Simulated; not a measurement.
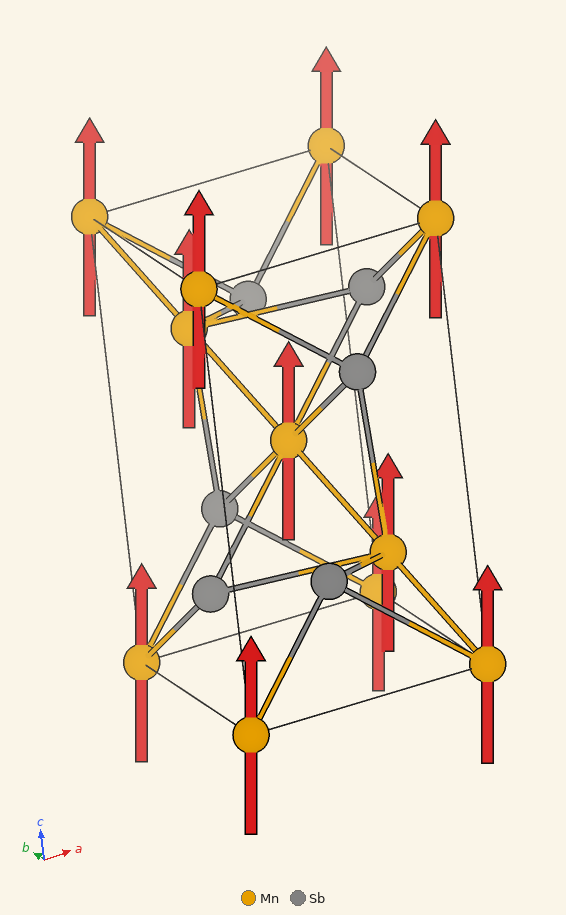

The crystal in a ball-and-stick representation, seen slightly off an axis. One cell (the run's own, in a reduced setting) is framed, with atoms on its boundary repeated. Arrows are the site magnetic moments above 0.25 μB; longer means larger, and red and blue are up and down (without spin-orbit coupling the axis itself is arbitrary).

This is the state reached for MnSb. Method used: unnamed code, DFT PBE, scalar-relativistic, plane waves, PAW. It ran with wavefunction cutoff 420 eV, k-points about 0.18 Å⁻¹ apart, Gaussian smearing of 0.05 eV, collinear spins.

Q: Which kind of magnetic order is this?

A: Ferromagnetic (within this cell). Site moments: 4 Mn +3.2 μB. The net spin moment of the whole cell is 12.7 μB.

Starting structure: a structure as deposited in the Crystallography Open Database. Earlier steps of the study, as a rule a relaxation of our own, may have changed the cell and positions, so they can lie some per cent off the listed ones. The program was used for an electronic-structure calculation on it.

The PBE single point behind this (8 atoms in its input) needed 69 s (wall time) on 4 threads of Intel Xeon 6975P-C (Granite Rapids), with a peak memory of 2.9 GiB. The host was shared with other jobs. The program was a development build.
